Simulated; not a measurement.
# Charge state −1 of H_F in LiF (Fm-3m), part 3 of 3

Aim: the structure, spin and electronic states of H_F in LiF (Fm-3m) with charge −1. The model is a cell of 54 host atoms with 1 F taken out and 1 H put in.

Plane-wave PAW DFT, PBEsol and HSE06; relaxation and single points of a defect supercell at fixed charge in a uniform background.

So far. Step 4 (Levels and charges at this geometry): Under HSE06 at the zone centre alone, the highest filled state is spin up, spread over 51 of 54 atoms, and the lowest empty one, 0.55 eV above it, is spin down, spread over 51 of 54 atoms.

## (4) Levels and charges at this geometry (continued)

Level of this step: plane-wave PAW DFT, HSE06; single point of a supercell at fixed charge in a uniform background; PAW set soft_1.

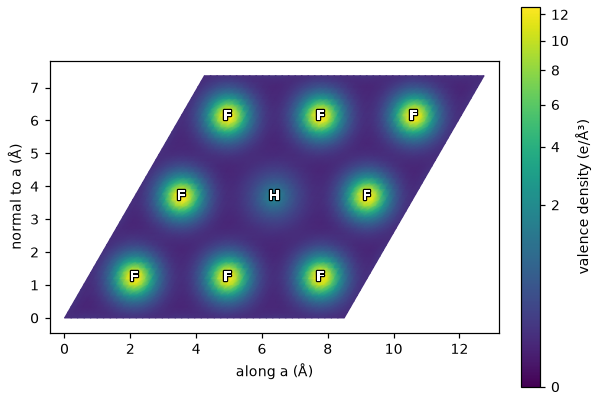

Valence density in the ac plane at fractional y = 0.500, through the centre, with atoms of F and H within 0.45 Å of it. It is the smooth field of the valence electrons, not physical close to the nuclei. The colour scale is stretched toward low values.

## (5) Single point

The energy is taken again at one point at (¼, ¼, ¼), on the same structure.

The sampling is now one point at (¼, ¼, ¼).

The input, qm1_M1.hybq/input.yaml:

```yaml
crystal:
  checkpoint: "../qm1_M1.hrelax.run"
  host: checkpoint
total_charge: -1
basis:
  ecutwfc: 420
  xc_grid: 2
hamiltonian:
  xc: hse06
  pseudopotentials: { kind: paw, paw: { folder: soft_1 } }
kpoints:
  mp_grid: { grid: [1, 1, 1], shift: [0.25, 0.25, 0.25] }
magnetization:
  spin_polarized: true
  initial_magnetization: 1
  spin_locking: { lock_magnetization: hard }
scf:
  occupations: { method: fixed }
  max_iter: 80
output:
  forces: true
  charged_corrections:
    epsilon: 2.09
    static_epsilon: 9.46
    defect_position: [0.5, 0.5, 0.5]
  eigenvalues: true
checkpoint:
  read: "../qm1_M1.hrelax.run"
  write: "../qm1_M1.hybq.run"
  compress: false
  write_wavefunctions: false
  write_every: 100000
```

Command:

```
$ dft run input.yaml --threads 4 --pin off --max-ram 14131MiB --backend cpu --events-out ev --progress --plain --runs-dir out
```

Numbers of over 12 decimals in the logs are rounded to 6 here.

What it wrote:

```text
[...]
Warning: kpoints.mp_grid.shift: disabling space-group detection — at a shift other than 0 and half a step a hybrid functional's run that is held to the crystal's symmetry can end above its lowest state, and by default nothing tells of it, so the full k-mesh [...]
[...]
Crystal: 54 atoms, lattice volume = 434.138 Å³
Basis set: ecut = 420 eV, 8441 PW (Γ), exchange–correlation on 120×120×120 points (8 copies of the dense FFT grid, shifted against one another)
Bands: 187, of which v1, the nominal top of the filled ones, is band 133 counted from 1 (132 counted from 0)
Symmetry: 1 space group operations
k-points: 1
[...]
Frozen-core exchange: fock
[...]
SCF iter   5: F=-26629.539942 eV  HF=-26629.539928 eV  |F-HF|=1.45e-5  |Δ(HF+E_count)|=   1.24e-5  Δρ=5.83e-5 (↑5.83e-5 ↓4.61e-5)  dr2=1.19e-5  dr2_m=5.70e-6  M=1.000 μB ∫|m|=1.022 μB  ethr=7.84e-8  ⟨swp⟩=4.5  Hψ=970  notcnv=0
[...]
atom   1  Li    -0.00007793     0.00015253    -0.00003338
  atom   2  F     -0.01391553    -0.01423069    -0.01356328
  [... 7 atoms left out ...]
  atom  10  F      0.04889107    -0.01621091    -0.01616996
  [... 11 atoms left out ...]
  atom  22  F     -0.01629744     0.04916095    -0.01643980
  [... 3 atoms left out ...]
  atom  26  F     -0.01619640    -0.01636942     0.04886133
  [... 1 atom left out ...]
  atom  28  H      0.00079133    -0.00021800    -0.00013563
  atom  29  Li    -0.01360702    -0.01333443     0.03670494
  [... 3 atoms left out ...]
  atom  33  Li    -0.01353076     0.03658699    -0.01363156
  [... 1 atom left out ...]
  atom  35  Li    -0.03633123     0.01347608     0.01348791
  [... 9 atoms left out ...]
  atom  45  Li     0.03676210    -0.01327740    -0.01356785
  [... 1 atom left out ...]
  atom  47  Li     0.01314258    -0.03668148     0.01344868
  [... 3 atoms left out ...]
  atom  51  Li     0.01333400     0.01369338    -0.03677647
  [... 3 atoms left out ...]
  max |Σ_I F_I| component: 2.85e-5 eV/Å
[...]
E_corr1          = +1.314032  (monopole, q²α_M/2εL)
[...]
--- Band table (eV) ---
[...]
[key lines of the parts left out:]
Magnetization: 1.0000 μB (133.0000 up, 132.0000 down)
Free energy (F): -26629.542390 eV
Fermi energy:    10.532094 (↑ 10.532094, ↓ 1.948454) eV
```

Run time: 2.7 min. Hardware: 4 threads of Arm Neoverse V1, shared host; peak memory 1.9 GiB.

Under HSE06 at one point at (¼, ¼, ¼) the largest force component on this structure is 0.06 eV/Å. Filled and empty levels lie 0.54 eV apart.

The largest moments in the atoms' spheres: Li1 0.01, Li11 0.01, Li23 0.01, Li39 0.01, Li31 0.01, Li15 0.01 μB.

From the caveats of place-levels on the HSE06 run of this state at one point at (¼, ¼, ¼), each cut to its opening words:

- charge −1 (1 μB): how wide its charge is, is not read beside other atoms or cores, and a band state would take no correction
- charge −1 (1 μB): a band-filling correction moves a carrier to the host's band edge, which changes its energy by -0.175 eV
- charge −1 (1 μB): its alignment with the host at atomic sites is doubtful: the cell is too small to show whether the defect's potential has decayed: take a larger one
- charge −1 (1 μB): flagged: gap may close across zone
- charge −1 (1 μB): flagged: stability check not made

## (6) Results

```json
{"charge": "−1", "total moment": "1.00 μB, locked in the input", "energy gained in the first finished relaxation of this state as set up": "0.29 eV, from the randomly displaced start", "largest displacement from the ideal sites (HSE06)": "0.01 Å, counted against the far atoms", "neighbours of H28 (HSE06)": "Li 2.01, Li 2.01, Li 2.01, Li 2.01, Li 2.01, Li 2.01 Å", "move of H28 off its site": "0.00 Å", "highest filled state at the first k-point": "spin up, spread over 51 of 54 atoms", "lowest empty state at the first k-point": "0.55 eV above it, spin down, spread over 51 of 54 atoms", "largest moment in an atom's sphere": "0.01 μB on Li1, 6.0 Å from the centre"}
```

At charge −1 the cell relaxes by 0.29 eV from its start (a figure that depends in part on that start) in its first finished relaxation; after the last one (HSE06) atoms stand up to 0.01 Å from the ideal sites; at the first k-point the highest filled state is spread over 51 of 54 atoms and the lowest empty one lies 0.55 eV above it. place-levels (HSE06) holds charge −1 at 1 μB, and puts (0/−1) at 11.63 eV (with band filling) above the valence top, with a gap of 11.55 eV. The energy fell by 0.288 eV from the randomly displaced start; against the sites as typed, F26 ends farthest off, by 0.01 Å, once the mean shift is taken out. Under HSE06, from the first step to the last the energy fell by 0.007 eV, and the largest move was 0.010 Å (F8). Under HSE06 the spin or a carrier reads as spread out; as far as it is, those hyperfine couplings shrink as the cell grows and aren't those of a centre alone. Under HSE06 at one point at (¼, ¼, ¼), the place-levels run that reads this state adds a band-filling term of -0.18 eV, which it does where it finds carriers beyond a band edge of the host. Keep in mind: one k-point off the zone centre stands for the whole zone; the images are only 8.5 Å apart.

[Logs are printed without paths, hosts, clocks, repeated set-up lines and the standing remarks that a program may print on its own settings, such as how far it seeks lower states.]

[Hosts, paths, dates, database ids (printed as entryN), source tags and the programs' standing remarks are cut or masked in the printed files.]

[A defect's name tells the site on which it was built; relaxed atoms can leave that site.]

[For some hosts the program warned that the k-mesh of the response run may be too coarse for force constants and the static dielectric constant; such warnings are not shown here.]
